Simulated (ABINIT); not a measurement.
# Beyond one shot: RbCdF3 (Pm-3m), part 3 of 3

How far does self-consistency move the gap of RbCdF3 (Pm-3m)?

ABINIT 10.8.3; LDA and many-body steps on it, plane waves. Known limits of the many-body steps: not at the basis limit; d shell near the gap, gap tends to lie low; no spin-orbit coupling; coarse k mesh.

So far. Step 10 (evGW, cycle 1): Against G0W0 in ABINIT (2×2×2 mesh, 82 bands, screening to 106.1 eV, Godby-Needs plasmon pole), the gap moves by +1.287 eV. Step 13 (evGW, cycle 2): Against the cycle before, the gap moves by +0.123 eV.

## (15) Screening, 2×2×2 mesh, 82 bands, screening to 106.1 eV

This step: RPA screening on LDA from quasiparticle energies, plane waves, norm-conserving pseudopotentials.

File run.abi:

```
acell 3*1.0 Angstrom
rprim 
  4.424980730000 0.000000000000 0.000000000000
  0.000000000000 4.424980730000 0.000000000000
  0.000000000000 0.000000000000 4.424980730000
ntypat 3
znucl 37 48 9
natom 5
typat 1 2 3 3 3
xred 
  0.000000000000 0.000000000000 0.000000000000
  0.500000000000 0.500000000000 0.500000000000
  0.000000000000 0.500000000000 0.500000000000
  0.500000000000 0.000000000000 0.500000000000
  0.500000000000 0.500000000000 0.000000000000
pp_dirpath "pseudos"
pseudos "Rb.upf, Cd.upf, F.upf"
ecut 47
ngkpt 2 2 2
nshiftk 1
shiftk 0 0 0
kptopt 1
chksymbreak 0
istwfk *1
occopt 1
irdwfk 1
optdriver 3
nband 82
ecuteps 3.9
inclvkb 2
awtr 1
symchi 1
irdqps 1
gwcalctyp 10
nqptdm 3
qptdm 
  0.5000000000 0.0000000000 0.0000000000
  0.5000000000 0.5000000000 0.0000000000
  0.5000000000 0.5000000000 0.5000000000
indata_prefix "in"
outdata_prefix "out"
tmpdata_prefix "tmp"
```

File mrgscr.stdin:

```
2
merged
q0_SCR
out_SCR
1
```

Command:

```
$ OMP_NUM_THREADS=1 mpirun -n 8 abinit run.abi > log; mrgscr < mrgscr.stdin
```

Numbers of over 12 decimals in the logs are rounded to 6 here.

Log:

```text
.Version 10.8.3 of ABINIT. v10.8.2 released Aug 2026.

 Symmetries : space group Pm -3 m (#221); Bravais cP (primitive cubic)
[... echo of the input left out ...]
== DATASET  1 ==================================================================
-   mpi_nproc: 8, omp_nthreads: 1 (-1 if OMP is not activated)

--- !DatasetInfo
iteration_state: {dtset: 1, }
dimensions: {natom: 5, nkpt: 4, mband: 82, nsppol: 1, nspinor: 1, nspden: 1, mpw: 9045, }
cutoff_energies: {ecut:  47.0, pawecutdg:  -1.0, }
[...]
q-point number  1        q = ( 0.500000, 0.000000, 0.000000) [r.l.u.]
--------------------------------------------------------------------------------
[... chi0 elements left out ...]
  Average fulfillment of the sum rule on Im[epsilon] for q-point    2 :     50.11  [%]

--------------------------------------------------------------------------------
  q-point number  2        q = ( 0.500000, 0.500000, 0.000000) [r.l.u.]
--------------------------------------------------------------------------------
[... chi0 elements left out ...]
  Average fulfillment of the sum rule on Im[epsilon] for q-point    3 :     47.25  [%]

 [... 1 further q-points ...]
```

Wall time 6.7 s (8 MPI ranks of Arm Neoverse V1, shared host); peak memory 1.6 GiB; 52 s of CPU time.

This step gave:

- plasma frequency: 28.21 eV
- plane waves in the screening matrix: 203

This screening reads the quasiparticle levels of the cycle before.

## (16) evGW, cycle 3

This step: evGW on LDA, plane waves, norm-conserving pseudopotentials.

run.abi, as its differences from that of step 15:

```diff
@@ -26,12 +26,10 @@
 irdwfk 1
-optdriver 3
+optdriver 4
 nband 82
-ecuteps 3.9
-inclvkb 2
-awtr 1
-symchi 1
-irdqps 1
 gwcalctyp 10
-nqptdm 3
-qptdm 
+ecutsigx 47
+symsigma 1
+nkptgw 4
+kptgw 
+  0.0000000000 0.0000000000 0.0000000000
   0.5000000000 0.0000000000 0.0000000000
@@ -39,2 +37,11 @@
   0.5000000000 0.5000000000 0.5000000000
+bdgw 
+  9 35
+  9 35
+  9 35
+  9 35
+ecuteps 3.9
+irdscr 1
+ppmodel 1
+irdqps 1
 indata_prefix "in"
```

Command:

```
$ OMP_NUM_THREADS=1 mpirun -n 8 abinit run.abi > log
```

Log:

```text
.Version 10.8.3 of ABINIT. v10.8.2 released Aug 2026.

 Symmetries : space group Pm -3 m (#221); Bravais cP (primitive cubic)
[... echo of the input left out ...]
== DATASET  1 ==================================================================
-   mpi_nproc: 8, omp_nthreads: 1 (-1 if OMP is not activated)

--- !DatasetInfo
iteration_state: {dtset: 1, }
dimensions: {natom: 5, nkpt: 4, mband: 82, nsppol: 1, nspinor: 1, nspden: 1, mpw: 9045, }
cutoff_energies: {ecut:  47.0, pawecutdg:  -1.0, }
[...]
.  kptgw no:  2; Maximum DeltaE = (  -0.005  -0.000) for band index:  9
.  kptgw no:  3; Maximum DeltaE = (   0.005  -0.000) for band index:  4
.  kptgw no:  4; Maximum DeltaE = (  -0.007  -0.000) for band index:  9

== END DATASET(S) ==============================================================
================================================================================

 -outvars: echo values of variables after computation  --------
           etotal      0.0000000000E+00
            nband          82
             nkpt           4
          spgroup         221
 [... the other variables as echoed above ...]

 Calculation completed.
```

Elapsed: 24 s, on 8 MPI ranks; peak memory 4.2 GiB.

Numbers from this step:

```
quasiparticle gap on the mesh                         : 7.751 eV
gap of the density functional on the mesh             : 2.920 eV
k of the valence top                                  : 0.5, 0.5, 0
k of the conduction bottom                            : 0, 0, 0
least direct quasiparticle gap on the computed points : 9.768 eV
```

Against the cycle before, the gap moves by +0.016 eV.

## (17) Screening, 2×2×2 mesh, 82 bands, screening to 106.1 eV

This step: RPA screening on LDA, plane waves, norm-conserving pseudopotentials.

run.abi, as its differences from that of step 16:

```diff
@@ -26,22 +26,13 @@
 irdwfk 1
-optdriver 4
+optdriver 3
 nband 82
+ecuteps 3.9
+inclvkb 2
+awtr 1
+symchi 1
 gwcalctyp 10
-ecutsigx 47
-symsigma 1
-nkptgw 4
-kptgw 
-  0.0000000000 0.0000000000 0.0000000000
-  0.5000000000 0.0000000000 0.0000000000
-  0.5000000000 0.5000000000 0.0000000000
-  0.5000000000 0.5000000000 0.5000000000
-bdgw 
-  9 35
-  9 35
-  9 35
-  9 35
-ecuteps 3.9
-irdscr 1
-ppmodel 1
-irdqps 1
+mbpt_sciss 5.258 eV
+nqptdm 1
+qptdm 
+  0 0 0
 indata_prefix "in"
```

Log:

```text
.Version 10.8.3 of ABINIT. v10.8.2 released Aug 2026.

 Symmetries : space group Pm -3 m (#221); Bravais cP (primitive cubic)
[... echo of the input left out ...]
== DATASET  1 ==================================================================
-   mpi_nproc: 8, omp_nthreads: 1 (-1 if OMP is not activated)

--- !DatasetInfo
iteration_state: {dtset: 1, }
dimensions: {natom: 5, nkpt: 4, mband: 82, nsppol: 1, nspinor: 1, nspden: 1, mpw: 9045, }
cutoff_energies: {ecut:  47.0, pawecutdg:  -1.0, }
[...]
[... chi0 elements left out ...]
 For q-point:  0.000010 0.000020 0.000030
  dielectric constant =   1.9807
  dielectric constant without local fields =   2.0833

  Average fulfillment of the sum rule on Im[epsilon] for q-point    1 :     42.13  [%]
[... wings left out ...]
== END DATASET(S) ==============================================================
================================================================================

 -outvars: echo values of variables after computation  --------
           etotal      0.0000000000E+00
            nband          82
             nkpt           4
          spgroup         221
 [... the other variables as echoed above ...]

 Calculation completed.
```

Wall time 9.2 s (8 MPI ranks); peak memory 1.8 GiB.

Numbers from this step:

* ε∞ with local fields, on this mesh, along the program's q direction: 1.981
* the same without local fields: 2.083
* plasma frequency: 28.21 eV
* plane waves in the screening matrix: 203

This screening uses the functional's bands under a rigid shift, the mean opening of the cycle before.

## (18) Screening, 2×2×2 mesh, 82 bands, screening to 106.1 eV

This step: RPA screening on LDA from quasiparticle energies, plane waves, norm-conserving pseudopotentials.

run.abi, as its differences from that of step 17:

```diff
@@ -32,7 +32,9 @@
 symchi 1
+irdqps 1
 gwcalctyp 10
-mbpt_sciss 5.258 eV
-nqptdm 1
+nqptdm 3
 qptdm 
-  0 0 0
+  0.5000000000 0.0000000000 0.0000000000
+  0.5000000000 0.5000000000 0.0000000000
+  0.5000000000 0.5000000000 0.5000000000
 indata_prefix "in"
```

mrgscr.stdin is that of step 15.

Command:

```
$ OMP_NUM_THREADS=1 mpirun -n 8 abinit run.abi > log; mrgscr < mrgscr.stdin
```

Log:

```text
.Version 10.8.3 of ABINIT. v10.8.2 released Aug 2026.

 Symmetries : space group Pm -3 m (#221); Bravais cP (primitive cubic)
[... echo of the input left out ...]
== DATASET  1 ==================================================================
-   mpi_nproc: 8, omp_nthreads: 1 (-1 if OMP is not activated)

--- !DatasetInfo
iteration_state: {dtset: 1, }
dimensions: {natom: 5, nkpt: 4, mband: 82, nsppol: 1, nspinor: 1, nspden: 1, mpw: 9045, }
cutoff_energies: {ecut:  47.0, pawecutdg:  -1.0, }
[...]
q-point number  1        q = ( 0.500000, 0.000000, 0.000000) [r.l.u.]
--------------------------------------------------------------------------------
[... chi0 elements left out ...]
  Average fulfillment of the sum rule on Im[epsilon] for q-point    2 :     50.13  [%]

--------------------------------------------------------------------------------
  q-point number  2        q = ( 0.500000, 0.500000, 0.000000) [r.l.u.]
--------------------------------------------------------------------------------
[... chi0 elements left out ...]
  Average fulfillment of the sum rule on Im[epsilon] for q-point    3 :     47.27  [%]

 [... 1 further q-points ...]
```

Wall time 6.4 s (8 MPI ranks); peak memory 1.6 GiB.

This step gave:

| Property | Result |
| --- | --- |
| plasma frequency | 28.21 eV |
| plane waves in the screening matrix | 203 |

This screening reads the quasiparticle levels of the cycle before.

## (19) evGW, cycle 4

This step: evGW on LDA, plane waves, norm-conserving pseudopotentials.

run.abi, as its differences from that of step 18:

```diff
@@ -26,12 +26,10 @@
 irdwfk 1
-optdriver 3
+optdriver 4
 nband 82
-ecuteps 3.9
-inclvkb 2
-awtr 1
-symchi 1
-irdqps 1
 gwcalctyp 10
-nqptdm 3
-qptdm 
+ecutsigx 47
+symsigma 1
+nkptgw 4
+kptgw 
+  0.0000000000 0.0000000000 0.0000000000
   0.5000000000 0.0000000000 0.0000000000
@@ -39,2 +37,11 @@
   0.5000000000 0.5000000000 0.5000000000
+bdgw 
+  9 35
+  9 35
+  9 35
+  9 35
+ecuteps 3.9
+irdscr 1
+ppmodel 1
+irdqps 1
 indata_prefix "in"
```

Command:

```
$ OMP_NUM_THREADS=1 mpirun -n 8 abinit run.abi > log
```

Log:

```text
.Version 10.8.3 of ABINIT. v10.8.2 released Aug 2026.

 Symmetries : space group Pm -3 m (#221); Bravais cP (primitive cubic)
[... echo of the input left out ...]
== DATASET  1 ==================================================================
-   mpi_nproc: 8, omp_nthreads: 1 (-1 if OMP is not activated)

--- !DatasetInfo
iteration_state: {dtset: 1, }
dimensions: {natom: 5, nkpt: 4, mband: 82, nsppol: 1, nspinor: 1, nspden: 1, mpw: 9045, }
cutoff_energies: {ecut:  47.0, pawecutdg:  -1.0, }
[...]
.  kptgw no:  2; Maximum DeltaE = (  -0.001  -0.000) for band index: 24
.  kptgw no:  3; Maximum DeltaE = (  -0.109   0.000) for band index:  4
.  kptgw no:  4; Maximum DeltaE = (   0.001   0.000) for band index:  4

== END DATASET(S) ==============================================================
================================================================================

 -outvars: echo values of variables after computation  --------
           etotal      0.0000000000E+00
            nband          82
             nkpt           4
          spgroup         221
 [... the other variables as echoed above ...]

 Calculation completed.
```

Run time: 24 s. Hardware: 8 MPI ranks; peak memory 4.2 GiB.

Numbers from this step:

* quasiparticle gap on the mesh: 7.753 eV
* gap of the density functional on the mesh: 2.920 eV
* k of the valence top: 0.5, 0.5, 0
* k of the conduction bottom: 0, 0, 0
* least direct quasiparticle gap on the computed points: 9.771 eV

Against the cycle before, the gap moves by +0.002 eV.

## (20) The runs together

Times are wall times on 8 MPI ranks of Arm Neoverse V1, shared host, good to a factor of about two. A run's time includes the screening step that it read.

```
           run   mesh  bands  screening cutoff (eV)  DFT gap (eV)  gap on the mesh (eV)  direct (eV)  ε∞ used  time
          G0W0  2×2×2     82                  106.1         2.920                 6.325        8.102     2.42  18 s
evGW0, cycle 1  2×2×2     82                  106.1         2.920                 6.917        8.807     2.42  36 s
evGW0, cycle 2  2×2×2     82                  106.1         2.920                 6.791        8.666     2.42  36 s
evGW0, cycle 3  2×2×2     82                  106.1         2.920                 6.790        8.666     2.42  37 s
 evGW, cycle 1  2×2×2     82                  106.1         2.920                 7.612        9.615     2.04  40 s
 evGW, cycle 2  2×2×2     82                  106.1         2.920                 7.735        9.750     1.99  40 s
 evGW, cycle 3  2×2×2     82                  106.1         2.920                 7.751        9.768     1.98  40 s
 evGW, cycle 4  2×2×2     82                  106.1         2.920                 7.753        9.771     1.98  40 s
```

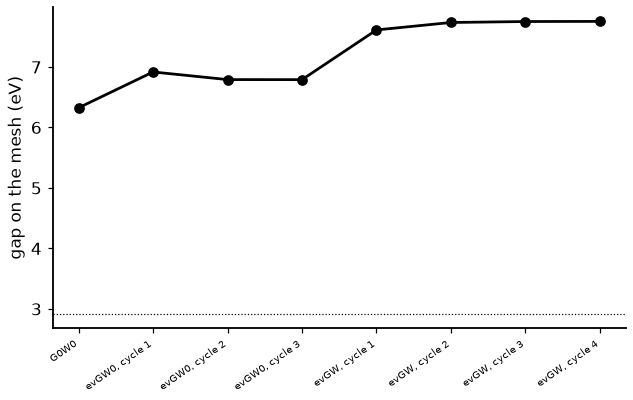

The gap through the cycles; the dotted line is the starting gap.

## (21) Results

| Property | Result |
| --- | --- |
| G0W0 | 6.325 eV |
| evGW0, cycle 1 | 6.917 eV |
| evGW0, cycle 2 | 6.791 eV |
| evGW0, cycle 3 | 6.790 eV |
| evGW, cycle 1 | 7.612 eV |
| evGW, cycle 2 | 7.735 eV |
| evGW, cycle 3 | 7.751 eV |
| evGW, cycle 4 | 7.753 eV |
| known limits | not at the basis limit; d shell near the gap, gap tends to lie low; no spin-orbit coupling; coarse k mesh |

In words: Only the bands that the input lists are updated; the others, empty or deep, keep the functional's energies or take a rigid shift. The evGW loop starts from the last levels of evGW0, so its cycles and time come on top of those. evGW0 ends at 6.79 eV, +0.46 eV from G0W0, after 3 cycles that took 73 s beside the first screening; the last moved the gap by 0.001 eV. evGW ends at 7.75 eV, +1.43 eV from G0W0, after 4 cycles that took 2.7 min beside the first screening; the last moved the gap by 0.002 eV. The first cycle of evGW0 takes the full correction, without the factor Z, so it overshoots the one-shot value. Bands and cutoff are finite, so the gap is not at the basis limit. The miss can reach some tenths of an eV and take either sign; the mesh is an error of its own. The 2×2×2 mesh is coarse for this cell, which bears on the long-range parts of exchange and screening. This is the ideal cubic cell; many perovskites, halides above all, are cubic only on average, and local tilts or off-centring can widen the gap. In the updated screening the q = 0 part is built from Kohn-Sham bands under a rigid shift, the other q from the quasiparticle levels. A d shell, filled or nearly so, lies near the gap. One-shot GW converges very slowly in bands there, not always from below, and on a semilocal start the gap tends to come out low; starts rich in exact exchange can overshoot instead. The many-body steps are scalar-relativistic: spin-orbit coupling is not in them.

[Paths, hosts, dates, memory and timing lines, banners, echoed tables and standing remarks are left out of the program output.]

[Logs are printed without paths, hosts, clocks, repeated set-up lines and the standing remarks that a program may print on its own settings, such as how far it seeks lower states.]

[Runs of the session that timed out or met a known fault of the program may be left out.]

[Hosts, paths, dates, database ids (printed as entryN), source tags and the programs' standing remarks are cut or masked in the printed files.]

[G0W0 gaps are taken among the corrected bands and points alone; a level outside them can change the order at an edge.]

[Where the unnamed code stands beside ABINIT at settings called matched, ABINIT's density can come from a denser mesh and the files from another edition; pairs whose starting gaps differed by over 0.03 eV were left out, so agreement reads better than it is.]
